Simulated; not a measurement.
# Run report: P, geometry relaxation (part 1 of 2)

The run: geometry relaxation of P (R-3m, 2 atoms in the cell). Method and program: DFT, PBE, dispersion d3bj, plane waves, PAW, no spin polarisation.

The structure derives from a Materials Project entry.

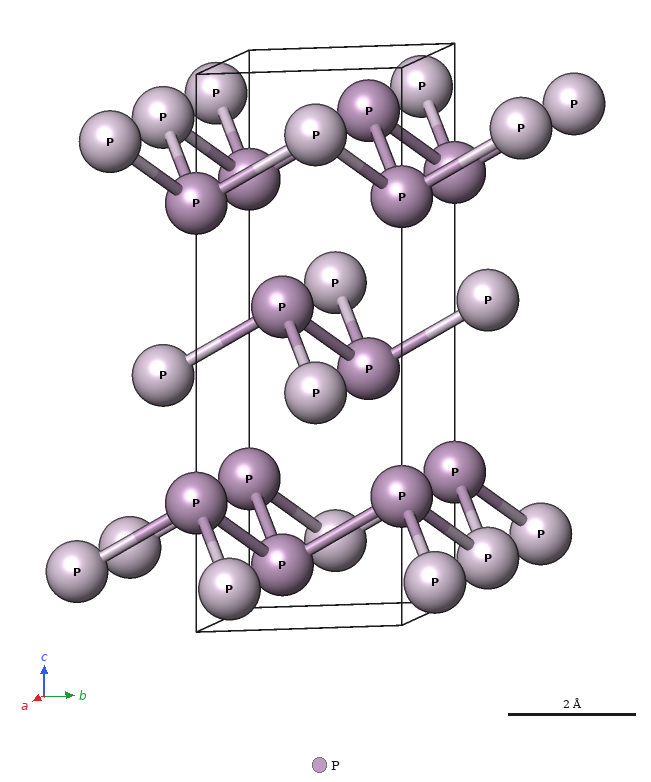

Fig. 1: The starting structure (ball-and-stick view of the cell 3 times as large as that of the calculation, set on its symmetry axes, seen slightly off an axis; neighbours outside the cell are drawn fainter). Near neighbours in the crystal (not all of them lie inside the picture): P has 3 P at 2.27 Å.

The input
```yaml
crystal:
  lattice:
    - [1.6904419982, 0.9759771427, 2.9668312402]
    - [-1.6904419982, 0.9759771427, 2.9668312402]
    - [0.0, -1.9519542854, 2.9668312403]
  atoms:
    - { symbol: P, position: [0.2312795059, 0.2312795059, 0.2312795059] }
    - { symbol: P, position: [0.7687204941, 0.7687204941, 0.7687204941] }
basis:
  ecutwfc: 420
kpoints:
  mp_grid: { grid: [6, 6, 6] }
hamiltonian:
  xc: pbe
  dispersion: d3bj
scf:
  occupations: { method: fermi_dirac, width: 0.15 }
output:
  forces: true
  stress: true
  eigenvalues: true
relax:
  adjacent_minimum: "off"
  f_tol: 0.01
  max_steps: 30
  cell: { stress_tol: 0.1, fix: [volume] }
```

Command:
```bash
dft run input.yaml --threads 1 --pin off --max-ram 2560MiB --backend cpu --events-out ev --progress --plain --runs-dir out
```

Output
```
Engine: dft, x86_64-unknown-linux-gnu
Pseudopotentials: kind: paw
Pseudopotential: P, paw, valence charge 5, recommended cutoff 420 eV (normal), P.paw
Functional definition: PBE
  parameter kappa = 0.804
  parameter beta = 0.06672455060314922
  exchange = pbe_x(kappa = kappa, mu = beta*pi^2/3)
  correlation = pbe_c(beta = beta)
Crystal: 2 atoms, lattice volume = 29.369 Å³
Basis set: ecut = 420 eV, 561 PW (Γ), exchange–correlation on 48×48×48 points (8 copies of the dense FFT grid, shifted against one another)
Bands: 9, of which v1, the nominal top of the filled ones, is band 5 counted from 1 (4 counted from 0)
Symmetry: 12 space group operations
Space group: R-3m (ITA 166), of the structure as read, at distance tolerance 3.1e-5 Å
k-points: 32 of 216
Non-local potential: P, projectors of the file, l = 0: 2, l = 1: 2, l = 2: 2
PAW form: soft (Blöchl's): semilocal exchange-correlation on the pseudo side does not see the compensation charge
PAW one-centre angular grid: P, 110 points (default); XC on 64 Gauss nodes
Initial density: superposition of atomic densities (neutral atoms: chi_scale 0, normalization atom), corrected by the library's trained network
Initial wavefunctions: pseudopotential atomic-orbital guess
Functional: x = pbe(κ = 0.804, μ = 0.2195149727645171), c = pbe(β = 0.06672455060314922)
SCF iter   1: F=—  HF=-1512.187702 eV  |F-HF|=—  |Δ(HF+E_count)|=         —  Δρ=2.57e-3  dr2=1.39e-3  ethr=1.77e-3  ⟨swp⟩=6.1  Hψ=2406  notcnv=0
preconditioner: auto → none  [metal: Δε(μ)=0.025 eV  Ē_g=11.424 eV  σ=0.150 eV  W_gap=0.04  n_scr=8 (ndim 8)  ℏωp=21.7 eV  f_vac=0.000  D(μ)=0.39/eV (n_scr^D=0)  sad-step TF]
SCF iter   2: F=—  HF=-1512.187461 eV  |F-HF|=—  |Δ(HF+E_count)|=   2.41e-4  Δρ=1.60e-3  dr2=5.95e-4  ethr=1.39e-5  ⟨swp⟩=1.9  Hψ=642  notcnv=0
SCF iter   3: F=—  HF=-1512.187486 eV  |F-HF|=—  |Δ(HF+E_count)|=   2.54e-5  Δρ=4.93e-4  dr2=9.80e-5  ethr=5.95e-6  ⟨swp⟩=2.3  Hψ=456  notcnv=0
SCF iter   4: F=—  HF=-1512.187453 eV  |F-HF|=—  |Δ(HF+E_count)|=   3.32e-5  Δρ=1.68e-4  dr2=7.16e-6  ethr=9.80e-7  ⟨swp⟩=2.2  Hψ=418  notcnv=0
SCF iter   5: F=—  HF=-1512.187450 eV  |F-HF|=—  |Δ(HF+E_count)|=   2.65e-6  Δρ=4.40e-5  dr2=7.58e-7  ethr=7.16e-8  ⟨swp⟩=2.1  Hψ=430  notcnv=0
SCF iter   6: F=-1512.187450 eV  HF=-1512.187450 eV  |F-HF|=4.80e-8  |Δ(HF+E_count)|=   2.39e-7  Δρ=1.48e-5  dr2=7.38e-8  ethr=1.00e-9  ⟨swp⟩=4.9  Hψ=1725  notcnv=0
SCF 1 converged in 6 iterations: F = -1512.187450 eV  dr2 = 7.38e-8
  greatest PAW one-centre occupation: 0.807 electrons in one spin orbital (limit 2), on the P atom at site 1 (counted from 0), in its partial waves of l = 0
relax step   1: F+E_penalty+E_count = -1512.18744982 eV  Δ(F+E_penalty+E_count) = +0.000e0 eV  max|allowed force component| = 1.823e-1 eV/Å  Δτ_max = 0.0000 Å  P = +3.027 GPa  Ω = 29.369 Å³  fix = [volume]  reactions: volume +3.027 GPa  (6 SCF iters, dr2 threshold 1.00e-7 eV, accepted)
Initial density: handed on by an earlier stage of this run
Initial wavefunctions: those handed on with the density
iter 1 solved again at ethr=4.35e-7 eV; its pass at ethr=3.10e-3 eV (dr2=4.35e-5 eV) is discarded
SCF iter   1: F=—  HF=-1512.189140 eV  |F-HF|=—  |Δ(HF+E_count)|=         —  Δρ=5.09e-4  dr2=4.64e-5  ethr=4.35e-7  ⟨swp⟩=3.0  Hψ=2586  notcnv=0
preconditioner: auto → none  [metal: Δε(μ)=0.226 eV  Ē_g=11.408 eV  σ=0.150 eV  W_gap=0.32  n_scr=8 (ndim 8)  ℏωp=21.7 eV  f_vac=0.000  D(μ)=0.40/eV (n_scr^D=0)]
SCF iter   2: F=—  HF=-1512.189133 eV  |F-HF|=—  |Δ(HF+E_count)|=   6.35e-6  Δρ=2.36e-4  dr2=8.23e-6  ethr=4.35e-7  ⟨swp⟩=1.4  Hψ=323  notcnv=0
iter 3 did not close the SCF: its close was put off for the readings that it lacked (scf_convergence_deferred on its scf_iter line)
SCF iter   3: F=-1512.189133 eV  HF=-1512.189133 eV  |F-HF|=4.35e-8  |Δ(HF+E_count)|=   6.40e-7  Δρ=2.49e-5  dr2=1.50e-7  ethr=8.23e-8  ⟨swp⟩=1.1  Hψ=305  notcnv=0
iter 4 did not close the SCF: its close was put off for the readings that it lacked (scf_convergence_deferred on its scf_iter line)
SCF iter   4: F=-1512.189133 eV  HF=-1512.189133 eV  |F-HF|=1.52e-10  |Δ(HF+E_count)|=   3.44e-8  Δρ=3.93e-6  dr2=2.70e-9  ethr=1.50e-9  ⟨swp⟩=2.2  Hψ=444  notcnv=0
iter 5 did not close the SCF: its close was put off for the readings that it lacked (scf_convergence_deferred on its scf_iter line)
SCF iter   5: F=-1512.189133 eV  HF=-1512.189133 eV  |F-HF|=3.12e-11  |Δ(HF+E_count)|=  4.12e-10  Δρ=7.00e-7  dr2=6.75e-11  ethr=2.70e-11  ⟨swp⟩=2.6  Hψ=470  notcnv=0
SCF iter   6: F=-1512.189133 eV  HF=-1512.189133 eV  |F-HF|=1.82e-12  |Δ(HF+E_count)|=  3.89e-11  Δρ=7.05e-8  dr2=2.01e-12  ethr=1.00e-12  ⟨swp⟩=2.9  Hψ=1493  notcnv=0
SCF 2 converged in 6 iterations: F = -1512.189133 eV  dr2 = 2.01e-12
relax step   2: F+E_penalty+E_count = -1512.18913280 eV  Δ(F+E_penalty+E_count) = -1.683e-3 eV  max|allowed force component| = 1.262e-1 eV/Å  Δτ_max = 0.0046 Å  P = +2.663 GPa  Ω = 29.369 Å³  energy of the carried Pulay correction = -8.895e-19 eV  fix = [volume]  reactions: volume +2.663 GPa  (6 SCF iters, dr2 threshold 2.00e-7 eV, accepted)
iter 1 solved again at ethr=1.76e-6 eV; its pass at ethr=3.10e-3 eV (dr2=1.76e-4 eV) is discarded
SCF iter   1: F=—  HF=-1512.190524 eV  |F-HF|=—  |Δ(HF+E_count)|=         —  Δρ=1.08e-3  dr2=1.86e-4  ethr=1.76e-6  ⟨swp⟩=2.9  Hψ=2622  notcnv=0
preconditioner: auto → none  [metal: Δε(μ)=0.131 eV  Ē_g=11.403 eV  σ=0.150 eV  W_gap=0.21  n_scr=8 (ndim 8)  ℏωp=21.7 eV  f_vac=0.000  D(μ)=0.41/eV (n_scr^D=0)]
SCF iter   2: F=—  HF=-1512.190500 eV  |F-HF|=—  |Δ(HF+E_count)|=   2.35e-5  Δρ=4.98e-4  dr2=3.53e-5  ethr=1.76e-6  ⟨swp⟩=1.1  Hψ=291  notcnv=0
SCF iter   3: F=—  HF=-1512.190498 eV  |F-HF|=—  |Δ(HF+E_count)|=   2.80e-6  Δρ=3.92e-5  dr2=2.90e-7  ethr=3.53e-7  ⟨swp⟩=1.2  Hψ=300  notcnv=0
iter 4 did not close the SCF: its close was put off for the readings that it lacked (scf_convergence_deferred on its scf_iter line)
SCF iter   4: F=-1512.190498 eV  HF=-1512.190498 eV  |F-HF|=6.09e-9  |Δ(HF+E_count)|=   1.28e-7  Δρ=5.65e-6  dr2=9.72e-9  ethr=2.90e-9  ⟨swp⟩=2.2  Hψ=468  notcnv=0
iter 5 did not close the SCF: its close was put off for the readings that it lacked (scf_convergence_deferred on its scf_iter line)
SCF iter   5: F=-1512.190498 eV  HF=-1512.190498 eV  |F-HF|=1.55e-11  |Δ(HF+E_count)|=   3.15e-9  Δρ=1.48e-6  dr2=2.96e-10  ethr=9.72e-11  ⟨swp⟩=2.6  Hψ=453  notcnv=0
SCF iter   6: F=-1512.190498 eV  HF=-1512.190498 eV  |F-HF|=1.23e-11  |Δ(HF+E_count)|=  6.39e-11  Δρ=2.43e-7  dr2=2.06e-11  ethr=2.96e-12  ⟨swp⟩=2.6  Hψ=1412  notcnv=0
SCF 3 converged in 6 iterations: F = -1512.190498 eV  dr2 = 2.06e-11
  greatest PAW one-centre occupation: 0.806 electrons in one spin orbital (limit 2), on the P atom at site 1 (counted from 0), in its partial waves of l = 0
relax step   3: F+E_penalty+E_count = -1512.19049756 eV  Δ(F+E_penalty+E_count) = -1.365e-3 eV  max|allowed force component| = 1.355e-3 eV/Å  Δτ_max = 0.0101 Å  P = +1.974 GPa  Ω = 29.369 Å³  energy of the carried Pulay correction = -8.895e-19 eV  fix = [volume]  reactions: volume +1.974 GPa  (6 SCF iters, dr2 threshold 2.00e-7 eV, accepted)
Initial wavefunctions: pseudopotential atomic-orbital guess (no wavefunctions were taken with the density)
iter 1 solved again at ethr=1.89e-7 eV; its pass at ethr=3.10e-3 eV (dr2=1.89e-5 eV) is discarded
SCF iter   1: F=—  HF=-1512.190487 eV  |F-HF|=—  |Δ(HF+E_count)|=         —  Δρ=5.95e-6  dr2=9.69e-10  ethr=1.89e-7  ⟨swp⟩=3.2  Hψ=3327  notcnv=0
eigensolver tolerance schedule: the retry pair's looser diagonalisation over-reported the residual by 19516.23 of it (diagonalisation noise at an unbounded share of the residual, at the tolerance the schedule requests for it); recorded, not acted on — ethr = c·dr2/N_el stays at c = 1.0e-1
preconditioner: auto → none  [metal: Δε(μ)=0.128 eV  Ē_g=11.403 eV  σ=0.150 eV  W_gap=0.20  n_scr=8 (ndim 8)  ℏωp=21.7 eV  f_vac=0.000  D(μ)=0.41/eV (n_scr^D=0)]
SCF iter   2: F=—  HF=-1512.190488 eV  |F-HF|=—  |Δ(HF+E_count)|=   2.75e-7  Δρ=3.04e-6  dr2=2.46e-10  ethr=9.69e-12  ⟨swp⟩=3.1  Hψ=576  notcnv=0
iter 3 did not close the SCF: its close was put off for the readings that it lacked (scf_convergence_deferred on its scf_iter line)
SCF iter   3: F=-1512.190488 eV  HF=-1512.190488 eV  |F-HF|=3.18e-12  |Δ(HF+E_count)|=   2.50e-9  Δρ=2.40e-7  dr2=1.45e-11  ethr=2.46e-12  ⟨swp⟩=2.0  Hψ=459  notcnv=0
iter 4 did not close the SCF: its close was put off for the readings that it lacked (scf_convergence_deferred on its scf_iter line)
SCF iter   4: F=-1512.190488 eV  HF=-1512.190488 eV  |F-HF|=2.27e-13  |Δ(HF+E_count)|=  1.59e-12  Δρ=5.67e-8  dr2=5.32e-13  ethr=1.00e-12  ⟨swp⟩=1.0  Hψ=288  notcnv=0
iter 5 did not close the SCF: its close was put off for the readings that it lacked (scf_convergence_deferred on its scf_iter line)
SCF iter   5: F=-1512.190488 eV  HF=-1512.190488 eV  |F-HF|=2.27e-13  |Δ(HF+E_count)|=  2.27e-13  Δρ=2.24e-8  dr2=7.10e-14  ethr=1.00e-12  ⟨swp⟩=1.1  Hψ=291  notcnv=0
iter 6 did not close the SCF: its close was put off for the readings that it lacked (scf_convergence_deferred on its scf_iter line)
SCF iter   6: F=-1512.190488 eV  HF=-1512.190488 eV  |F-HF|=0.00e0  |Δ(HF+E_count)|=  9.09e-13  Δρ=1.44e-9  dr2=6.28e-16  ethr=1.00e-12  ⟨swp⟩=1.1  Hψ=292  notcnv=0
SCF iter   7: F=-1512.190488 eV  HF=-1512.190488 eV  |F-HF|=0.00e0  |Δ(HF+E_count)|=  9.09e-13  Δρ=3.51e-10  dr2=1.34e-17  ethr=1.00e-12  ⟨swp⟩=3.1  Hψ=1225  notcnv=0
SCF 4 converged in 7 iterations: F = -1512.190488 eV  dr2 = 1.34e-17
relax step   4: F+E_penalty+E_count = -1512.19048771 eV  Δ(F+E_penalty+E_count) = +9.849e-6 eV  max|allowed force component| = 1.344e-3 eV/Å  Δτ_max = 0.0000 Å  P = +1.973 GPa  Ω = 29.369 Å³  fix = [volume]  reactions: volume +1.973 GPa  stress off target by 1.01e-1 GPa on what of the cell is left free  SCF on the basis re-selected at this cell (its energy is not comparable with the rows above)  (7 SCF iters)
basis re-selected at this cell: Δ(F+E_penalty+E_count) = +9.849e-6 eV, ΔP = -0.001 GPa vs the last step (what re-selecting the basis moved, of the pressure what is left beyond the Pulay correction that the steps carried, after the strain that the cell walked since its last selection, with what the two solves' SCF thresholds leave and, on support functions, any second-order correction that the steps lacked; it is no measure of the basis error at this ecutwfc). This SCF's stress stands 1.01e-1 GPa from its target on what of the cell is left free (relax.cell.stress_tol is 1.00e-1 GPa) and its largest allowed force component is 1.34e-3 eV/Å (relax.f_tol is 1.00e-2 eV/Å): not within both, so this SCF does not close the relaxation
iter 1 solved again at ethr=1.21e-8 eV; its pass at ethr=3.10e-3 eV (dr2=1.21e-6 eV) is discarded
```

Timing: the PBE+D3(BJ) fixed-volume relaxation behind this (2 atoms in its input) took 6 s of wall time on one thread of Intel Xeon at 2.6 GHz (Ice Lake), with a peak memory of 0.34 GiB. The host was shared, so the time is rough. The program was a development build.
